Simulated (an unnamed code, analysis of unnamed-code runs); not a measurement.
# V_O under the (001) surface of Sr2SnO4: energy against depth

Question: does neutral V_O prefer the (001) surface of Sr2SnO4 or the inside, and by how much? The same defect is put at one site in each of several layers from the top towards the middle of one slab. Model: a cell of 56 host atoms with 1 O taken out.

Main program and level: unnamed code; plane-wave PAW DFT, PBEsol and LDA; a slab with vacuum, neutral defects.

## Step 1: The starting structure

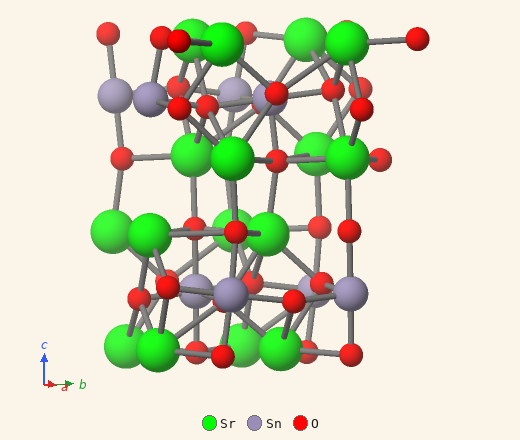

The starting structure, seen from the side, with the c axis up (strontium green, tin purple, oxygen red). Bonds to atoms that aren't drawn are left out. Some periodic images of atoms are drawn too.

The cell holds 55 atoms: 16 Sr, 8 Sn and 31 O. Its edges and angles: a = 8.128 Å, b = 8.128 Å, c = 23.000 Å, α = 90.0°, β = 90.0°, γ = 90.0°. It derives from Sr2SnO4 (space group I4/mmm), repeated 2×2×1. Vacuum lies along c. Nearest the centre at fractional (0.461, 0.475, 0.726): Sn5 at 2.04 Å, Sr1 at 2.46 Å, Sr14 at 2.55 Å, O9 at 2.88 Å, O22 at 2.88 Å, O8 at 2.96 Å, O37 at 2.97 Å, Sr28 at 3.23 Å.

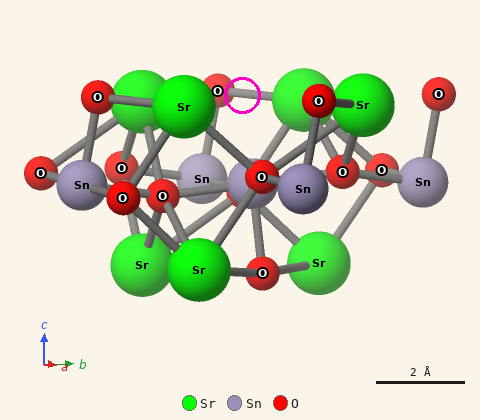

The atoms within 5 Å of the centre. A ring marks the centre wherever it is empty.

As a file:

```xyz
55
Lattice="8.1284 0.0000 0.0000 0.0000 8.1284 0.0000 0.0000 0.0000 23.0000" Properties=species:S:1:pos:R:3
Sr    2.2831    1.8997   16.5206
Sr    4.1435    4.3579    6.4839
Sr    4.0006    3.9413   10.2345
Sr    1.8629    2.0338   12.7685
Sn    4.0686    4.0104   14.6759
Sn    2.0380    2.0883    8.3314
O     1.6949    2.2116    6.3178
O     3.7000    1.9765   14.4024
O     2.0372    4.3909   14.4362
O     4.2885    4.1809   12.6281
O     2.3123    1.9678   10.3837
O     1.6476    4.1109    8.5719
O     4.0607    2.4598    8.0685
Sr    2.1174    5.8109   16.5182
Sr    4.2949    8.2537    6.4873
Sr    3.8849    8.1024   10.2313
Sr    1.9545    6.2178   12.7762
Sn    4.0773    8.0668   14.6754
Sn    2.0303    6.1435    8.3273
O     2.1773    5.8222    6.3152
O     4.1990    8.4123   16.6876
O     4.4459    6.0438   14.9417
O     2.0356    7.6978   14.8934
O     3.9600    7.7949   12.6272
O     1.8627    6.3601   10.3712
O     2.4046    8.1756    8.1074
O     4.0646    5.7770    8.5999
Sr    6.1796    1.7466   16.5181
Sr    8.3590    4.1886    6.4874
Sr    7.9493    4.0391   10.2312
Sr    6.0202    2.1538   12.7762
Sn    8.1421    4.0029   14.6756
Sn    6.0949    2.0794    8.3272
O     6.2424    1.7583    6.3151
O     8.2646    4.3488   16.6876
O     8.5101    1.9798   14.9410
O     6.1005    3.6338   14.8936
O     8.0253    3.7316   12.6271
O     5.9282    2.2960   10.3712
O     6.4687    4.1117    8.1075
O     8.1292    1.7129    8.5994
Sr    6.3478    5.9636   16.5208
Sr    8.2084    8.4219    6.4839
Sr    8.0639    8.0059   10.2344
Sr    5.9269    6.0982   12.7685
Sn    8.1322    8.0749   14.6760
Sn    6.1017    6.1526    8.3313
O     5.7580    6.2761    6.3179
O     7.8131    7.9262   16.6893
O     7.7642    6.0409   14.4023
O     6.1007    8.4550   14.4360
O     8.3516    8.2456   12.6280
O     6.3759    6.0324   10.3838
O     5.7117    8.1753    8.5720
O     8.1245    6.5241    8.0686
```

The cell's shortest repeat is 8.1 Å.

## Step 2: The clean slab

The slab is cut stoichiometric, symmetric and without a dipole, at the in-plane lattice of the database's bulk structure, and all its atoms relax. Miller indices refer to pymatgen's conventional standard cell, whose axes can be ordered otherwise than in the space-group symbol.

slab/input.yaml reads:

```yaml
crystal:
  lattice:
    - [4.064182, 0.0, 0.0]
    - [0.0, 4.064182, 0.0]
    - [0.0, 0.0, 23.0]
  atoms:
    - { symbol: Sr, position: [0.5, 0.5, 0.717678] }
    - { symbol: Sr, position: [1.0, 1.0, 0.282322] }
    - { symbol: Sr, position: [1.0, 1.0, 0.4429595] }
    - { symbol: Sr, position: [0.5, 0.5, 0.5570405] }
    - { symbol: Sn, position: [1.0, 1.0, 0.6373593] }
    - { symbol: Sn, position: [0.5, 0.5, 0.3626407] }
    - { symbol: O, position: [0.5, 0.5, 0.2728862] }
    - { symbol: O, position: [1.0, 1.0, 0.7271138] }
    - { symbol: O, position: [1.0, 0.5, 0.6373593] }
    - { symbol: O, position: [0.5, 1.0, 0.6373593] }
    - { symbol: O, position: [1.0, 1.0, 0.5476048] }
    - { symbol: O, position: [0.5, 0.5, 0.4523952] }
    - { symbol: O, position: [0.5, 1.0, 0.3626407] }
    - { symbol: O, position: [1.0, 0.5, 0.3626407] }
basis:
  ecutwfc: 420
  xc_grid: 2
hamiltonian:
  xc: pbesol
  pseudopotentials: { kind: paw, paw: { folder: soft_1 }, xc_functional: pbe }
kpoints:
  mp_grid: { grid: [4, 4, 1] }
scf:
  occupations: { method: fermi_dirac, width: 0.01 }
  max_iter: 80
relax:
  f_tol: 0.01
  max_steps: 100
  random_displacement: { amplitude: 0.03, seed: 8008 }
output:
  forces: true
  eigenvalues: true
```

Run with:

```console
$ dft run input.yaml --threads 32 --pin off --max-ram 84787MiB --backend cuda --events-out ev --progress --plain --runs-dir out --max-vram 78GiB
```

Numbers of over 12 decimals in the logs are rounded to 6 here.

Log:

```text
[...]
Engine: dft, aarch64-unknown-linux-gnu
[...]
Pseudopotential: Sr, paw, valence charge 10, recommended cutoff 420 eV (normal), soft_1/Sr.paw
Pseudopotential: Sn, paw, valence charge 14, recommended cutoff 420 eV (normal), soft_1/Sn.paw
Pseudopotential: O, paw, valence charge 6, recommended cutoff 420 eV (normal), soft_1/O.paw
Functional definition: PBEsol
[...]
Crystal: 14 atoms, lattice volume = 379.904 Å³
Basis set: ecut = 420 eV, 7477 PW (Γ), exchange–correlation on 60×60×320 points (8 copies of the dense FFT grid, shifted against one another)
Bands: 72, of which v1, the nominal top of the filled ones, is band 58 counted from 1 (57 counted from 0)
[...]
k-points: 10 of 16 (time reversal used)
[...]
Functional: x = pbesol(κ = 0.804, μ = 0.123457), c = pbesol(β = 0.046)
[...]
SCF iter   1: F=—  HF=-30367.601103 eV  |F-HF|=—  |Δ(HF+E_count)|=         —  Δρ=4.27e-3  dr2=1.14e-1  ethr=9.54e-5  ⟨swp⟩=2.6  Hψ=2908  notcnv=0  defer=84
preconditioner: auto → Resta (q_TF=auto, 2.239 Å⁻¹)  ε∞=2.5  [insulator: Δε(μ)=2.622 eV  Ē_g=16.323 eV  σ=0.010 eV  W_gap=1.00  n_scr=72 (ndim 8)  ℏωp=19.8 eV  f_vac=0.444  D(μ)=0.00/eV (n_scr^D=0)  ε [...]
SCF iter   2: F=—  HF=-30367.584150 eV  |F-HF|=—  |Δ(HF+E_count)|=   1.70e-2  Δρ=2.45e-3  dr2=2.23e-2  ethr=9.54e-5  ⟨swp⟩=4.8  Hψ=1041  notcnv=0  defer=84
[...]
SCF 2 converged in 6 iterations: F = -30367.590989 eV  dr2 = 1.83e-5
[...]
SCF 7 converged in 10 iterations: F = -30367.692072 eV  dr2 = 1.98e-9
[...]
SCF 9 converged in 3 iterations: F = -30367.692577 eV  dr2 = 1.37e-8
[...]
SCF converged after 3 iterations
[...]
--- Band table (eV; the first three rows and the last of 10) ---
[...]
--- Relaxed structure (9 steps of the walk, 7 accepted, 0 SCFs on fresh bases) ---
[...]
```

Run time: 8.1 s. Hardware: 1 × NVIDIA GB200 with 32 threads of Arm Neoverse V2, shared host; peak memory 1.1 GiB; 41 s of CPU time.

Step by step:

| step | energy less that of the first step (eV) | largest force component (eV/Å) |
| --- | --- | --- |
| 1 | 0.0000 | 1.0322 |
| 2 | 0.0020 | 1.0985 |
| 3 | -0.0948 | 0.2064 |
| 4 | -0.0928 | 0.2047 |
| 5 | -0.0979 | 0.0170 |
| 6 | -0.0985 | 0.0085 |
| 7 | -0.0991 | 0.0438 |
| 8 | -0.0996 | 0.0026 |
| 9 | -0.0996 | 0.0026 |

Relaxation steps 2, 4 were tried and not accepted.

The atoms that moved most (Å, from the sites as typed, ahead of the random displacement, the mean shift of all atoms taken out):

| atom | dx | dy | dz | length |
| --- | --- | --- | --- | --- |
| Sr1 | -0.125 | -0.004 | -0.080 | 0.148 |
| Sr2 | 0.004 | 0.122 | 0.080 | 0.146 |
| O8 | 0.104 | -0.003 | -0.043 | 0.112 |
| O7 | 0.003 | -0.102 | 0.043 | 0.111 |
| O10 | 0.003 | -0.003 | -0.036 | 0.036 |
| O13 | 0.003 | -0.003 | 0.036 | 0.036 |
| O14 | 0.003 | 0.007 | 0.027 | 0.028 |
| O9 | -0.007 | -0.003 | -0.027 | 0.028 |

Final coordinates:

```xyz
14
Lattice="4.0642 0.0000 0.0000 0.0000 4.0642 0.0000 0.0000 0.0000 23.0000" Properties=species:S:1:pos:R:3
Sr    1.9093    2.0251   16.4289
Sr    4.0700    4.1838    6.5764
Sr    4.0684    4.0634   10.2100
Sr    2.0320    2.0270   12.7951
Sn    4.0598    4.0582   14.6452
Sn    2.0373    2.0355    8.3599
O     2.0369    1.9275    6.3218
O     4.1698    4.0588   16.6833
O     4.0590    2.0261   14.6348
O     2.0367    4.0585   14.6259
O     4.0752    4.0574   12.5772
O     2.0381    2.0205   10.4279
O     2.0369    4.0589    8.3790
O     4.0694    2.0365    8.3704
```

With the common shift taken out, atoms move by up to 0.15 Å from the bulk-cut sites, and by up to 0.08 Å along the normal.

On a dense mesh the slab's energy differs by under 1 meV an atom, so the sampling is kept; the layers are compared at one sampling, where most of this error should cancel, which was not tested.

## Step 3: Does the supercell reconstruct?

The clean supercell is relaxed from displaced atoms, since a reconstruction that only the larger cell allows would otherwise be counted to the defect.

pristine.relax/input.yaml reads:

```yaml
crystal:
  lattice:
    - [8.128364, 0.0, 0.0]
    - [0.0, 8.128364, 0.0]
    - [0.0, 0.0, 23.0]
  atoms:
    - { symbol: Sr, position: [0.23488976, 0.24913955, 0.71430058] }
    - { symbol: Sr, position: [0.50071797, 0.51472184, 0.28593092] }
    - { symbol: Sr, position: [0.50052053, 0.49989823, 0.44391397] }
    - { symbol: Sr, position: [0.24998994, 0.24937899, 0.55630944] }
[... 46 atom lines left out ...]
    - { symbol: O, position: [0.99935732, 0.74926106, 0.63629646] }
    - { symbol: O, position: [0.75056537, 0.99930347, 0.6359072] }
    - { symbol: O, position: [1.00134986, 0.99916289, 0.54683663] }
    - { symbol: O, position: [0.75074125, 0.74856878, 0.45338498] }
    - { symbol: O, position: [0.75059335, 0.99934443, 0.36430248] }
    - { symbol: O, position: [1.00063786, 0.75054535, 0.36393253] }
basis:
  ecutwfc: 420
  xc_grid: 2
hamiltonian:
  xc: pbesol
  pseudopotentials: { kind: paw, paw: { folder: soft_1 }, xc_functional: pbe }
kpoints:
  mp_grid: { grid: [2, 2, 1] }
scf:
  occupations: { method: fermi_dirac, width: 0.01 }
  max_iter: 100
output:
  forces: true
relax:
  f_tol: 0.015
  max_steps: 80
  random_displacement: { amplitude: 0.05, seed: 8017 }
```

Log:

```text
[...]
Crystal: 56 atoms, lattice volume = 1519.617 Å³
Basis set: ecut = 420 eV, 29653 PW (Γ), exchange–correlation on 120×120×320 points (8 copies of the dense FFT grid, shifted against one another)
Bands: 288, of which v1, the nominal top of the filled ones, is band 232 counted from 1 (231 counted from 0)
[...]
k-points: 4
[...]
SCF 2 converged in 7 iterations: F = -121469.869773 eV  dr2 = 3.10e-5
[...]
SCF 8 converged in 8 iterations: F = -121472.044278 eV  dr2 = 5.80e-6
[...]
relax step   9: F+E_penalty+E_count = -121472.17108087 eV  Δ(F+E_penalty+E_count) = -1.179e-1 eV  max|allowed force component| = 1.232e-1 eV/Å  Δτ_max = 0.0942 Å  (10 SCF iters, accepted)
[...]
relax step  12: F+E_penalty+E_count = -121472.22326071 eV  Δ(F+E_penalty+E_count) = +1.786e-4 eV  max|allowed force component| = 3.772e-2 eV/Å  Δτ_max = 0.0188 Å  (8 SCF iters, rejected (line search))
[...]
relax step  15: F+E_penalty+E_count = -121472.22402467 eV  Δ(F+E_penalty+E_count) = -2.178e-8 eV  max|allowed force component| = 1.574e-3 eV/Å  Δτ_max = 0.0000 Å  (3 SCF iters, accepted)
[...]
--- Relaxed structure (15 steps of the walk, 12 accepted, 0 SCFs on fresh bases) ---
[...]
```

Run time: 13 s. Hardware: 1 × NVIDIA GB200 with 32 threads; peak memory 1.4 GiB; 55 s of CPU time.

Atoms end at most 0.52 Å from the small cell's positions: the larger cell lets the slab distort, and the defects are built on the new structure.

## Step 4: The defect, layer by layer

Each layer's defect is relaxed from random displacements, at more than one total moment, because the electrons or holes left behind may pair or not. Layer 1 is shown in full.

layer1_M0.relax/input.yaml reads:

```yaml
crystal:
  lattice:
    - [8.128364, 0.0, 0.0]
    - [0.0, 8.128364, 0.0]
    - [0.0, 0.0, 23.0]
  atoms:
    - { symbol: Sr, position: [0.28087581, 0.23370651, 0.71828866] }
    - { symbol: Sr, position: [0.50975383, 0.5361337, 0.28190961] }
    - { symbol: Sr, position: [0.49217442, 0.48487831, 0.44497717] }
    - { symbol: Sr, position: [0.22918502, 0.25020886, 0.55515155] }
    - { symbol: Sn, position: [0.50054738, 0.49338461, 0.63808331] }
    - { symbol: Sn, position: [0.25072621, 0.25691328, 0.36223529] }
    - { symbol: O, position: [0.20851697, 0.27208933, 0.27468715] }
    - { symbol: O, position: [0.45519907, 0.24316134, 0.62619304] }
    - { symbol: O, position: [0.25063286, 0.54019045, 0.62766181] }
    - { symbol: O, position: [0.52759631, 0.5143553, 0.54904748] }
    - { symbol: O, position: [0.28447028, 0.24209649, 0.45146629] }
    - { symbol: O, position: [0.20269372, 0.50575226, 0.37269029] }
    - { symbol: O, position: [0.49957747, 0.30261844, 0.35080528] }
    - { symbol: Sr, position: [0.26049276, 0.71489401, 0.71818242] }
    - { symbol: Sr, position: [0.52838388, 1.01542214, 0.28205647] }
    - { symbol: Sr, position: [0.47794456, 0.99680294, 0.44483794] }
    - { symbol: Sr, position: [0.24046043, 0.76494744, 0.55548642] }
    - { symbol: Sn, position: [0.50161701, 0.99242065, 0.63806196] }
    - { symbol: Sn, position: [0.24977483, 0.75580865, 0.36205649] }
    - { symbol: O, position: [0.26786849, 0.71628381, 0.27457231] }
    - { symbol: O, position: [0.51658744, 1.03493165, 0.72554897] }
    - { symbol: O, position: [0.54695869, 0.74353859, 0.64963739] }
    - { symbol: O, position: [0.25043253, 0.94703029, 0.6475406] }
    - { symbol: O, position: [0.48718645, 0.95897226, 0.54900814] }
    - { symbol: O, position: [0.22916498, 0.7824541, 0.45092009] }
    - { symbol: O, position: [0.29583027, 1.00581732, 0.35249555] }
    - { symbol: O, position: [0.50004716, 0.71071725, 0.37390686] }
    - { symbol: Sr, position: [0.76025517, 0.21487311, 0.71817789] }
    - { symbol: Sr, position: [1.02836911, 0.51530761, 0.28206183] }
    - { symbol: Sr, position: [0.97797496, 0.49691856, 0.444834] }
    - { symbol: Sr, position: [0.74063802, 0.26497467, 0.55548806] }
    - { symbol: Sn, position: [1.00169164, 0.4924585, 0.63807118] }
    - { symbol: Sn, position: [0.74982764, 0.25582447, 0.36205411] }
    - { symbol: O, position: [0.76797629, 0.21631355, 0.27457116] }
    - { symbol: O, position: [1.0167652, 0.53502149, 0.7255484] }
    - { symbol: O, position: [1.04696909, 0.24356374, 0.6496097] }
    - { symbol: O, position: [0.75051576, 0.44704645, 0.64754925] }
    - { symbol: O, position: [0.98731631, 0.45908571, 0.54900585] }
    - { symbol: O, position: [0.72932376, 0.2824727, 0.45092037] }
    - { symbol: O, position: [0.79582389, 0.50585002, 0.35249855] }
    - { symbol: O, position: [1.00010096, 0.21072682, 0.3738876] }
    - { symbol: Sr, position: [0.78093997, 0.73367615, 0.71829611] }
    - { symbol: Sr, position: [1.00984385, 1.0361107, 0.28190683] }
    - { symbol: Sr, position: [0.9920752, 0.98493103, 0.4449726] }
    - { symbol: Sr, position: [0.72916186, 0.75023499, 0.55515388] }
    - { symbol: Sn, position: [1.00047357, 0.9934194, 0.63808641] }
    - { symbol: Sn, position: [0.75067286, 0.75693533, 0.36222965] }
    - { symbol: O, position: [0.7083861, 0.77211955, 0.27469022] }
    - { symbol: O, position: [0.96121656, 0.97512696, 0.72562234] }
    - { symbol: O, position: [0.95519395, 0.74318744, 0.62618822] }
    - { symbol: O, position: [0.7505446, 1.04018524, 0.62765099] }
    - { symbol: O, position: [1.02746275, 1.0144261, 0.5490433] }
    - { symbol: O, position: [0.78439777, 0.74213885, 0.45146878] }
    - { symbol: O, position: [0.70268802, 1.00577971, 0.37269646] }
    - { symbol: O, position: [0.99952425, 0.80262856, 0.35080763] }
basis:
  ecutwfc: 420
  xc_grid: 2
hamiltonian:
  xc: pbesol
  pseudopotentials: { kind: paw, paw: { folder: soft_1 }, xc_functional: pbe }
kpoints:
  mp_grid: { grid: [2, 2, 1] }
scf:
  occupations: { method: fermi_dirac, width: 0.01 }
  max_iter: 100
output:
  forces: true
relax:
  f_tol: 0.03
  max_steps: 90
  random_displacement: { amplitude: 0.05, seed: 8009 }
```

Log:

```text
[...]
Crystal: 55 atoms, lattice volume = 1519.617 Å³
Basis set: ecut = 420 eV, 29653 PW (Γ), exchange–correlation on 120×120×320 points (8 copies of the dense FFT grid, shifted against one another)
Bands: 284, of which v1, the nominal top of the filled ones, is band 229 counted from 1 (228 counted from 0)
[...]
k-points: 4
[...]
SCF 1 converged in 11 iterations: F = -120908.685509 eV  dr2 = 3.12e-6
[...]
relax step   1: F+E_penalty+E_count = -120908.68550863 eV  Δ(F+E_penalty+E_count) = +0.000e0 eV  max|allowed force component| = 2.257e0 eV/Å  Δτ_max = 0.0000 Å  (11 SCF iters, dr2 threshold 2.25e-5 eV [...]
[...]
SCF 2 converged in 7 iterations: F = -120909.371261 eV  dr2 = 2.71e-5
[...]
SCF 8 converged in 9 iterations: F = -120909.868602 eV  dr2 = 5.52e-9
[...]
SCF converged after 9 iterations
[...]
--- Relaxed structure (8 steps of the walk, 6 accepted, 0 SCFs on fresh bases) ---
[...]
```

The job ended after 8.4 s (1 × NVIDIA GB200 with 32 threads; peak memory 1.4 GiB; 33 s of CPU time).

Relaxation path:

| step | energy less that of the first step (eV) | largest force component (eV/Å) |
| --- | --- | --- |
| 1 | 0.0000 | 2.2566 |
| 2 | -0.6858 | 1.2268 |
| 3 | -1.1110 | 0.3159 |
| 4 | -1.0739 | 0.6019 |
| 5 | -1.1663 | 0.1102 |
| 6 | -1.1801 | 0.0344 |
| 7 | -1.1750 | 0.0924 |
| 8 | -1.1831 | 0.0249 |

Relaxation steps 4, 7 were tried and not accepted.

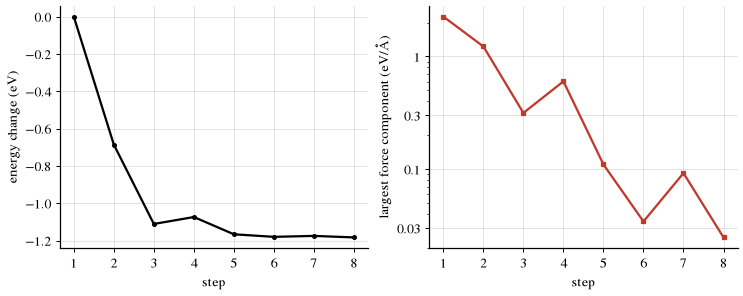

Energy and largest force along the relaxation.

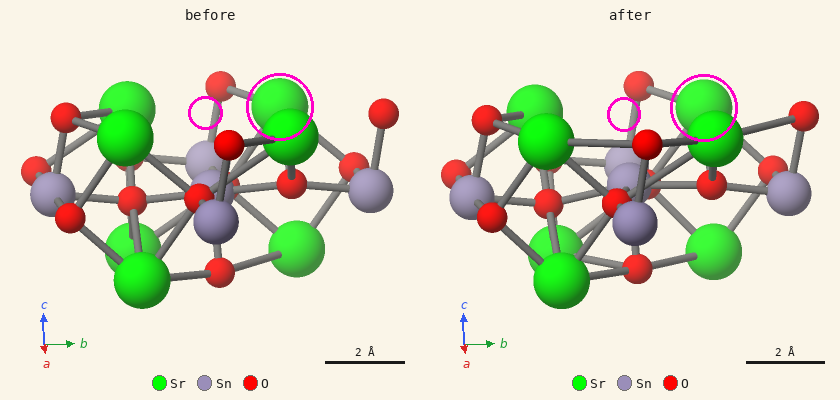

Before and after: the atoms that start within 5 Å of the centre. Sr14, which moves most, is ringed if it is among them. A ring with no atom in it marks the empty centre.

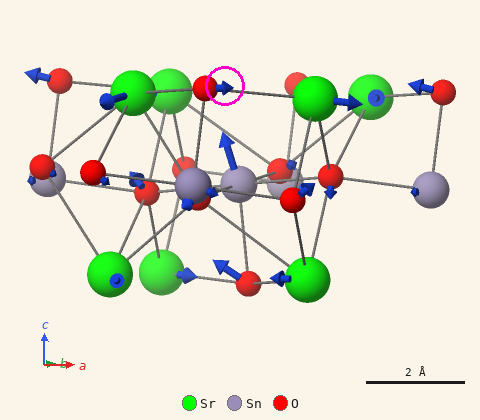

Displacements in the relaxation from the typed sites near the centre, exaggerated, the mean shift taken out; the longest in the cell stands for 0.36 Å. A ring marks the centre wherever it is empty.

The atoms that moved most (Å, from the sites as typed, ahead of the random displacement, the mean shift of all atoms taken out):

| atom | dx | dy | dz | length |
| --- | --- | --- | --- | --- |
| Sr14 | -0.326 | 0.157 | -0.042 | 0.364 |
| Sr1 | -0.074 | -0.283 | -0.045 | 0.296 |
| O49 | 0.258 | 0.015 | -0.015 | 0.259 |
| Sn5 | -0.070 | -0.028 | 0.219 | 0.232 |
| O10 | -0.162 | -0.016 | 0.101 | 0.192 |
| Sr28 | 0.162 | 0.053 | -0.015 | 0.171 |
| Sr42 | -0.011 | 0.166 | -0.006 | 0.166 |
| Sr45 | -0.018 | -0.163 | 0.018 | 0.165 |

Neighbours of the ideal centre at the end:

| atom | distance (Å) |
| --- | --- |
| Sn5 | 1.823 |
| Sr1 | 2.735 |
| Sr14 | 2.889 |
| O9 | 2.898 |
| O22 | 2.909 |
| O37 | 3.021 |
| O8 | 3.044 |
| Sr28 | 3.313 |

All relaxations:

| layer | depth (Å) | moment (μB) | outcome | structures computed | largest displacement from the input (Å) | time |
| --- | --- | --- | --- | --- | --- | --- |
| 1 | 0.00 | 0 | converged | 8 | 0.36 | 8.4 s |
| 1 | 0.00 | 2 | converged | 6 | 0.29 | 9.9 s |
| 2 | 1.75 | 0 | converged | 13 | 0.28 | 11 s |
| 2 | 1.75 | 2 | converged | 10 | 0.40 | 16 s |
| 3 | 4.06 | 0 | converged | 7 | 0.29 | 7.3 s |
| 3 | 4.06 | 2 | converged | 6 | 0.31 | 11 s |

The relaxation ends 22 meV an atom lower than the displaced start, with a largest force component of 0.025 eV/Å.

(Continued in part 2 of 2.)

[Logs are printed without paths, hosts, clocks, repeated set-up lines and the standing remarks that a program may print on its own settings, such as how far it seeks lower states.]

[Hosts, paths, dates, database ids (printed as entryN), source tags and the programs' standing remarks are cut or masked in the printed files.]

[Maps of the electrostatic potential energy from the unnamed code leave out the sawtooth potential of an applied field or a dipole correction, so their vacuum need not be flat.]
